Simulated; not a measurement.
## Moving the knobs of a GW run on BaWO4 (I4_1/a)

A base run on BaWO4 (I4_1/a), then changed inputs.

Program: the unnamed code. Level of theory: G0W0 on r2SCAN, plane waves, PAW. Results are calculated unless marked as measured.

In doubt: masses and optical values from hybrid runs of this build are listed as unsure (step 3), which bears on the screening that GW takes from such a start.

### 1. The starting structure

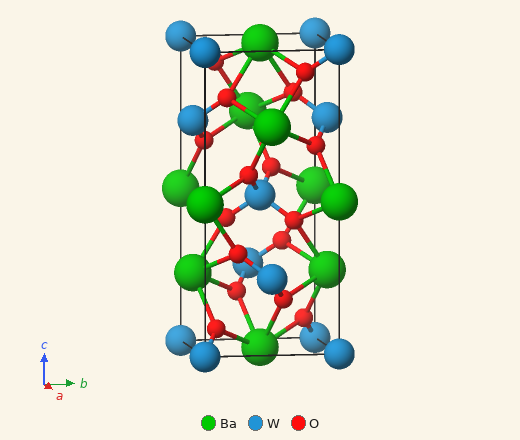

The starting structure, seen slightly off an axis (barium green, tungsten blue, oxygen red). This picture shows the conventional cell, with its axes. Bonds to atoms that aren't drawn are left out. Some periodic images of atoms are drawn too.

The cell and positions are those that the Materials Project relaxed with its own functionals (PBE, PBE+U or r2SCAN), kept fixed. Spin-orbit coupling is left out unless a step names it. The default PAW set here is soft_2. Its files were made with PBE.

### 2. The base run: 4×4×4 mesh, 478 empty bands, screening to 102 eV

Now the one-shot GW correction: screening in the RPA, then the self-energy of the levels asked for.

Input file input.yaml:

```yaml
crystal:
  lattice:
    - [-2.833365905, 2.833365905, 6.36926687]
    - [2.833365905, -2.833365905, 6.36926687]
    - [2.833365905, 2.833365905, -6.36926687]
  atoms:
    - { symbol: Ba, position: [0.25, 0.75, 0.5] }
    - { symbol: Ba, position: [0.5, 0.5, 0.0] }
    - { symbol: W, position: [0.75, 0.25, 0.5] }
    - { symbol: W, position: [0.0, 0.0, 0.0] }
    - { symbol: O, position: [0.15214477, 0.04689186, 0.35623995] }
    - { symbol: O, position: [0.69065191, 0.79590482, 0.64376005] }
    - { symbol: O, position: [0.05934809, 0.45409518, 0.85623995] }
    - { symbol: O, position: [0.54590482, 0.40214477, 0.60525291] }
    - { symbol: O, position: [0.20409518, 0.84785523, 0.89474709] }
    - { symbol: O, position: [0.95310814, 0.30934809, 0.10525291] }
    - { symbol: O, position: [0.79689186, 0.94065191, 0.39474709] }
    - { symbol: O, position: [0.59785523, 0.20310814, 0.14376005] }
kpoints:
  mp_grid: { grid: [4, 4, 4] }
hamiltonian:
  xc: r2scan
scf:
  occupations: { method: fixed }
gw:
  n_empty_bands: 478
  ecut_chi: 102
  qp_bands: [v4, c4]
  qp_kpoints: band_edges
  screening: { model: contour_deformation }
```

Started as:

```
$ dft run input.yaml --threads 3 --pin off --max-ram 92160MiB --backend cuda --events-out ev --progress --plain --runs-dir out --devices 1 --max-vram 13GiB
```

Numbers of over 12 decimals in the logs are rounded to 6 here.

What it wrote:

```text
GPUs: using 1 of 1 available (devices: 1).
Engine: dft, x86_64-unknown-linux-gnu
Pseudopotentials: kind: paw
Pseudopotential: Ba, paw, valence charge 10, recommended cutoff 500 eV (meta_gga), Ba.paw
Pseudopotential: W, paw, valence charge 14, recommended cutoff 500 eV (meta_gga), W.paw
Pseudopotential: O, paw, valence charge 6, recommended cutoff 500 eV (meta_gga), O.paw
Functional definition: r2SCAN
  parameter k0 = 0.174
  parameter k1 = 0.065
  parameter a1 = 4.9479
  exchange = r2scan_x(k0 = k0, k1 = k1, a1 = a1)
  correlation = r2scan_c
device memory: the entry about to start is reckoned to put 4.1 GiB on a device that reports 26.8 GiB free (of which the cap on the GPU budget leaves the run 13.0 GiB)
GPU FFT provider: cuFFT
GPU libraries: cuBLAS 13.8.2, cuFFT 12.4.0, cuSOLVER 12.3.4
Crystal: 12 atoms, lattice volume = 204.529 Å³
Basis set: ecut = 500 eV, 5199 PW (Γ), exchange–correlation on 240×240×240 points (64 copies of the dense FFT grid, shifted against one another)
Bands: 60, of which v1, the nominal top of the filled ones, is band 48 counted from 1 (47 counted from 0)
Symmetry: 8 space group operations
Space group: I41/a (ITA 88), of the structure as read, at distance tolerance 5.9e-5 Å
k-points: 14 of 64
Non-local potential: Ba, projectors of the file, l = 0: 3, l = 1: 2, l = 2: 2, l = 3: 2
Non-local potential: W, projectors of the file, l = 0: 3, l = 1: 2, l = 2: 2, l = 3: 1
Non-local potential: O, projectors of the file, l = 0: 2, l = 1: 2, l = 2: 1
PAW form: soft (Blöchl's): semilocal exchange-correlation on the pseudo side does not see the compensation charge
PAW frozen core: Ba, regenerated for the run's functional (the file was generated under x = pbe(κ = 0.804, μ = 0.219515), c = pbe(β = 0.066725))
PAW frozen core: W, regenerated for the run's functional (the file was generated under x = pbe(κ = 0.804, μ = 0.219515), c = pbe(β = 0.066725))
PAW frozen core: O, regenerated for the run's functional (the file was generated under x = pbe(κ = 0.804, μ = 0.219515), c = pbe(β = 0.066725))
PAW one-centre angular grid: Ba, 302 points (default); XC on 160 Gauss nodes
PAW one-centre angular grid: W, 590 points (default); XC on 160 Gauss nodes
PAW one-centre angular grid: O, 302 points (default); XC on 160 Gauss nodes
Initial density: superposition of atomic densities (neutral atoms: chi_scale 0, normalization atom), corrected by the library's trained network
Initial wavefunctions: pseudopotential atomic-orbital guess
GPU buffer pool allocated for 216000 grid points (all kernels)
GPU transforms: local potential and band sums: pruned to the plane-wave sphere, on 60×60×60
Functional: x = r2scan, c = r2scan; τ floored in thin density (d = 2e-4 eV/Å³)
[...]
device memory: the entry about to start is reckoned to put 0.8 GiB on a device that reports 47.6 GiB free (of which the cap on the GPU budget leaves the run 13.0 GiB)
NSCF: frozen V_eff on 1 k-points
SCF converged after 7 iterations
Free energy (F): -37285.866444 eV
Harris-Foulkes:  -37285.866444 eV  (|F-HF|=2.91e-8)
Internal energy: -37285.866444 eV  (E = F + TS)
E sigma→0 (E₀):  -37285.866444 eV
Fermi energy:    5.400793 eV
--- Per-component energies (eV) ---
  E_band       = -822.170147
  E_kinetic    = 2635.363613
  E_local      = -6734.877094  (includes V_loc(G=0)·N_el)
  E_nonlocal   = 489.960821
  E_hartree    = 2487.554916
  E_xc         = -1396.345416
  E_vxc        = -1657.812655  (∫ρ·V_xc dr)
  E_paw        = -28965.984550  (= ΣΔE_a)
  E_vpaw       = -627.584516  (= ΣTr[D̂ρ^β])
  E_aug_tail   = 0.008006  (compensation charges beyond the density's cutoff)
  E_vtau       = 97.648227  (kinetic-family band-sum trace: ∫τ·v_τ [+ j·A + Jᵃ·Aᵃ] dr)
  E_ewald      = -5800.256147
  E_core_change = -1.290593  (= ΣΔE_core)
  E_smearing   = -0.000000  (= −TS)
  E_closure    = 0.000000  (closes the sum)
  Σ components = -37285.866444   (vs F -37285.866444, Δ=0.00e0)
--- Band table (eV; the first three rows and the last of 14) ---
  k-point 0: bands = [... 44 lower, 4.9325, 5.1585, 5.4008, 5.4008, 10.5816, 10.7838, 10.9734, 11.1209, ... 8 higher]
  k-point 1: bands = [... 44 lower, 5.0458, 5.0494, 5.1013, 5.3092, 10.7159, 10.8755, 10.9096, 11.2001, ... 8 higher]
  k-point 2: bands = [... 44 lower, 5.0658, 5.0658, 5.1513, 5.1513, 10.6899, 10.6899, 11.1166, 11.1166, ... 8 higher]
  k-point 13: bands = [... 44 lower, 5.1399, 5.1399, 5.2997, 5.2997, 10.5588, 10.5588, 10.8363, 10.8363, ... 8 higher]
--- G₀W₀: contour deformation, 6 samples at zero and on the imaginary axis and 0 off it, 64 q-points, 478 empty bands' worth ---
  eigenvalues of the whole cell's RPA ε∞ on this k-mesh (on a slab, of 1 + 4πα/V) = 3.0506, 3.0521, 3.0521; static W/v taken at q = 0 is 0.327687
  gw.qp_kpoints: band_edges: 14 of 14 stored k-points solved, in 1 pass; an edge of the gap read off the rows below is read off those points alone
    ik  band        ε_KS         Σx   Σc(E_QP)       V_xc       Z   E_QP_lin       E_QP  E_QP is
     0    45      4.9325   -25.1298     4.1616   -20.4370  0.7680     4.3979     4.4013  root
     0    46      5.1585   -25.3120     4.2365   -20.5867  0.7659     4.6669     4.6697  root
     0    47      5.4008   -25.6430     4.2175   -20.9717  0.7667     4.9446     4.9470  root
     0    48      5.4008   -25.6430     4.2175   -20.9717  0.7667     4.9446     4.9470  root
     0    49     10.5816   -14.9012    -3.9527   -20.3659  0.8131    12.1142    12.0935  root
     0    50     10.7838   -15.0018    -3.9172   -20.4572  0.8135    12.3433    12.3219  root
     0    51     10.9734   -15.7189    -3.8371   -21.2128  0.8041    12.6567    12.6302  root
     0    52     11.1209   -16.2398    -3.8479   -21.7803  0.8040    12.8412    12.8134  root
[...]
13    49     10.5588   -14.1498    -3.8439   -19.4473  0.8178    12.0305    12.0124  root
    13    50     10.5588   -14.1498    -3.8439   -19.4473  0.8178    12.0305    12.0124  root
    13    51     10.8363   -15.3988    -3.9087   -20.8881  0.8101    12.4400    12.4168  root
    13    52     10.8363   -15.3988    -3.9087   -20.8881  0.8101    12.4400    12.4168  root
```

Wall time 2.6 min (1 × NVIDIA H100 80GB HBM3 (shared by 6 runs) with 3 threads of AMD EPYC 7R13 (Zen 3), shared host); peak memory 2.8 GiB.

Numbers from this step:

- bands summed: 526
- RPA ε∞ on this mesh (eigenvalues): 3.051, 3.052, 3.052
- plane waves in the screening matrix: 471
- q-points in the mesh: 64
- G0W0 gap on the mesh: 7.065 eV
- k of the valence top: 0, 0, 0
- k of the conduction bottom: -0.5, -0.5, -0.5
- starting gap on the mesh: 5.158 eV
- Z at the valence top: 0.7667
- Z at the conduction bottom: 0.8178
- least direct G0W0 gap on the computed points: 7.146 eV

The gap on the mesh goes from 5.16 eV to 7.07 eV, a correction of +1.91 eV. Between the two edge states, bare exchange in place of the xc potential would open the gap by 9.97 eV, and correlation takes back 8.06 eV.

### 3. Variant: starting point

This step: G0W0 on Hartree-Fock, plane waves, PAW.

Edit input.yaml of step 2 so:

```diff
@@ -21,3 +21,3 @@
 hamiltonian:
-  xc: r2scan
+  xc: hf
 scf:
@@ -25,4 +25,4 @@
 gw:
-  n_empty_bands: 478
-  ecut_chi: 102
+  n_empty_bands: 464
+  ecut_chi: 100
   qp_bands: [v4, c4]
```

What it wrote:

```text
GPUs: using 1 of 1 available (devices: 1).
[...]
davidson cushion auto → on  (no smearing: the cushion is to keep the highest requested band from converging to the state above it; pin scf.eigensolver.cushion to override)
[...]
GPU FFT provider: cuFFT
GPU libraries: cuBLAS 13.8.2, cuFFT 12.4.0, cuSOLVER 12.3.4
Crystal: 12 atoms, lattice volume = 204.529 Å³
Basis set: ecut = 420 eV, 4045 PW (Γ)
Bands: 60, of which v1, the nominal top of the filled ones, is band 48 counted from 1 (47 counted from 0)
[... 1 set-up line as in the run before ...]
[...]
k-points: 14 of 64
[...]
GPU buffer pool allocated for 157464 grid points (all kernels)
[...]
SCF iter   1: F=—  HF=-36751.883050 eV  |F-HF|=—  |Δ(HF+E_count)|=         —  Δρ=2.25e-2  dr2=1.56e0  ethr=1.77e-3  ⟨swp⟩=10.1  Hψ=4470  notcnv=0
[...]
SCF iter   4: F=-36751.536297 eV  HF=-36751.537973 eV  |F-HF|=1.68e-3  |Δ(HF+E_count)|=   1.88e-2  Δρ=1.22e-3  dr2=2.08e-3  ethr=1.15e-4  ⟨swp⟩=3.0  Hψ=2143  notcnv=0
SCF 1 stopped early in 4 iterations: F = -36751.536297 eV  dr2 = 2.08e-3
[...]
GPU FFT provider: cuFFT
GPU libraries: cuBLAS 13.8.2, cuFFT 12.4.0, cuSOLVER 12.3.4
[...]
GPU buffer pool allocated for 157464 grid points (all kernels)
[...]
Frozen-core exchange: fock
[...]
Internal energy: -36767.234470 eV  (E = F + TS)
E sigma→0 (E₀):  -36767.234470 eV
Fermi energy:    0.773350 eV
[...]
--- Band table (eV; the first three rows and the last of 14) ---
  k-point 0: bands = [... 44 lower, 0.2902, 0.4655, 0.7733, 0.7733, 15.4481, 15.6580, 15.7343, 16.1239, ... 2 higher]
  k-point 1: bands = [... 44 lower, 0.3337, 0.3620, 0.4052, 0.6659, 15.5997, 15.8173, 15.8363, 16.2158, ... 2 higher]
  k-point 2: bands = [... 44 lower, 0.4003, 0.4003, 0.4744, 0.4744, 15.5654, 15.5654, 16.1191, 16.1191, ... 2 higher]
  k-point 13: bands = [... 44 lower, 0.4849, 0.4849, 0.6245, 0.6245, 15.3465, 15.3465, 15.7642, 15.7642, ... 2 higher]
  guard bands above this table: 6 of the run's 60 bands. The solve was not asked for them (output.publish_guard_bands: true or output.eigenvalues: true publishes all)
[...]
0    45      0.2902   -25.3782     2.7952   -25.3733  0.8818     3.0599     3.0806  root
     0    46      0.4655   -25.5029     2.8894   -25.4984  0.8796     3.3279     3.3503  root
     0    47      0.7733   -25.7261     2.8655   -25.7210  0.8803     3.6121     3.6338  root
     0    48      0.7733   -25.7261     2.8655   -25.7210  0.8803     3.6121     3.6338  root
     0    49     15.4481   -12.9906    -2.8702   -12.9960  0.9071    12.5994    12.5833  root
     0    50     15.6580   -13.0971    -2.8404   -13.1016  0.9074    12.8377    12.8221  root
     0    51     15.7343    -6.8955    -2.6668    -6.9012  0.9210    13.0855    13.0732  root
     0    52     16.1239   -14.5110    -2.7791   -14.5157  0.9027    13.3650    13.3496  root
[...]
13    49     15.3465   -11.8902    -2.8021   -11.8957  0.9103    12.5646    12.5499  root
    13    50     15.3465   -11.8902    -2.8021   -11.8957  0.9103    12.5646    12.5499  root
    13    51     15.7642   -13.5500    -2.8391   -13.5548  0.9056    12.9458    12.9299  root
    13    52     15.7642   -13.5500    -2.8391   -13.5548  0.9056    12.9458    12.9299  root
[key lines of the parts left out:]
Free energy (F): -36767.234470 eV
```

It took 3.2 min on 1 × NVIDIA H100 80GB HBM3 (shared by 6 runs) with 3 threads; peak memory 3.1 GiB; 4 min of CPU time.

The G0W0 gap on the mesh is 8.916 eV.

Against the base:

```
              setting    base       variant
                start  r2SCAN  Hartree-Fock
          empty bands     478           464
screening cutoff (eV)     102           100
```

```csv
quantity,variant,base
starting gap on the mesh,14.573,5.158
G0W0 gap on the mesh,8.916,7.065
least direct G0W0 gap on the computed points,8.950,7.146
Z at the valence top,0.880,0.767
Z at the conduction bottom,0.910,0.818
```

### 4. Variant: other PAW set

This step: G0W0 on r2SCAN, plane waves, PAW.

Edit input.yaml of step 3 so:

```diff
@@ -21,3 +21,4 @@
 hamiltonian:
-  xc: hf
+  xc: r2scan
+  pseudopotentials: { kind: paw, source: jth }
 scf:
```

What it wrote:

```text
Warning: <dir> the checks of this Ba dataset prove no rule for summing its radial tables, as where they were carried onto another mesh than they were made on, and Gregory's rule is taken, under which a leading mesh point left out moves its sums only by what lay on the interval it spanned. That does not make them correct, and they differ from Quantum ESPRESSO's on this file; a re-export a fraction of a mesh step off can move them. hamiltonian.pseudopotentials.radial_quadrature: simpson_from_first_knot sums it by `pw.x`'s rule; on a PAW file no value gives `pw.x`'s numbers. What more to know: hamiltonian.pseudopotentials.radial_quadrature, in the input reference
Warning: <dir> the checks of this W dataset prove no rule for summing its radial tables, as where they were carried onto another mesh than they were made on, and Gregory's rule is taken, under which a leading mesh point left out moves its sums only by what lay on the interval it spanned. That does not make them correct, and they differ from Quantum ESPRESSO's on this file; a re-export a fraction of a mesh step off can move them. hamiltonian.pseudopotentials.radial_quadrature: simpson_from_first_knot sums it by `pw.x`'s rule; on a PAW file no value gives `pw.x`'s numbers. What more to know: hamiltonian.pseudopotentials.radial_quadrature, in the input reference
[...]
G₀W₀ screening: q 1/14
[... further progress lines ...]
[...]
SCF converged after 10 iterations
Free energy (F): -37174.270811 eV
[...]
Internal energy: -37174.270811 eV  (E = F + TS)
E sigma→0 (E₀):  -37174.270811 eV
Fermi energy:    5.334767 eV
[...]
--- Band table (eV; the first three rows and the last of 14) ---
  k-point 0: bands = [... 44 lower, 4.8597, 5.0926, 5.3348, 5.3348, 10.5024, 10.7110, 10.9224, 11.0574, ... 8 higher]
  k-point 1: bands = [... 44 lower, 4.9787, 4.9836, 5.0365, 5.2443, 10.6418, 10.8179, 10.8408, 11.1392, ... 8 higher]
  k-point 2: bands = [... 44 lower, 5.0046, 5.0046, 5.0832, 5.0832, 10.6155, 10.6155, 11.0558, 11.0558, ... 8 higher]
  k-point 13: bands = [... 44 lower, 5.0752, 5.0752, 5.2308, 5.2308, 10.4818, 10.4818, 10.7631, 10.7631, ... 8 higher]
[...]
0    45      4.8597   -25.0884     4.1840   -20.4001  0.7683     4.3523     4.3554  root
     0    46      5.0926   -25.2638     4.2561   -20.5505  0.7662     4.6331     4.6355  root
     0    47      5.3348   -25.6211     4.2422   -20.9537  0.7671     4.9075     4.9096  root
     0    48      5.3348   -25.6211     4.2422   -20.9537  0.7671     4.9075     4.9096  root
     0    49     10.5024   -14.8081    -3.7836   -20.2596  0.8147    12.1960    12.1703  root
     0    50     10.7110   -14.9347    -3.7459   -20.3766  0.8151    12.4335    12.4069  root
     0    51     10.9224   -15.5770    -3.6689   -21.0316  0.8054    12.7397    12.7081  root
     0    52     11.0574   -16.1807    -3.6770   -21.7049  0.8053    12.9385    12.9046  root
[...]
13    49     10.4818   -14.0405    -3.6882   -19.3255  0.8196    12.1008    12.0786  root
    13    50     10.4818   -14.0405    -3.6882   -19.3255  0.8196    12.1008    12.0786  root
    13    51     10.7631   -15.3176    -3.7387   -20.7924  0.8116    12.5277    12.4991  root
    13    52     10.7631   -15.3176    -3.7387   -20.7924  0.8116    12.5277    12.4991  root
```

It took 2.7 min on 1 × NVIDIA H100 80GB HBM3 (shared by 6 runs) with 3 threads; peak memory 7.3 GiB; 4.4 min of CPU time.

The G0W0 gap on the mesh is 7.169 eV.

Against the base:

| setting | base | variant |
| --- | --- | --- |
| files | default PAW | JTH PAW |
| empty bands | 478 | 464 |
| screening cutoff (eV) | 102 | 100 |

```csv
quantity,variant,base
starting gap on the mesh,5.147,5.158
G0W0 gap on the mesh,7.169,7.065
least direct G0W0 gap on the computed points,7.261,7.146
Z at the valence top,0.767,0.767
Z at the conduction bottom,0.820,0.818
```

### 5. Summary of results

```json
{
 "base": "7.07 eV, 2.6 min",
 "starting point": "8.92 eV, 3.2 min",
 "other PAW set": "7.17 eV, 2.7 min"
}
```

**Reading.** Starting point: the gap moves by +1.85 eV (the plane-wave cutoff goes from 500 to 420 eV). The variant differs from the base in start, empty bands and screening cutoff together, so the change can't be laid to one of them. Other PAW set: the gap moves by +0.10 eV (the plane-wave cutoff goes from 500 to 1380 eV). The variant differs from the base in files, empty bands and screening cutoff together, so the change can't be laid to one of them. All runs here use a coarse mesh and modest cutoffs; they test settings and are not final values. The many-body steps are scalar-relativistic: spin-orbit coupling is not in them.

[Paths, hosts, dates, memory and timing lines, banners, echoed tables and standing remarks are left out of the program output.]

[Logs are printed without paths, hosts, clocks, repeated set-up lines and the standing remarks that a program may print on its own settings, such as how far it seeks lower states.]

[Runs of the session that timed out or met a known fault of the program may be left out.]

[Cells called generated may have been cut or substituted from an entry of the Crystallography Open Database or the Materials Project.]

[Hosts, paths, dates, database ids (printed as entryN), source tags and the programs' standing remarks are cut or masked in the printed files.]
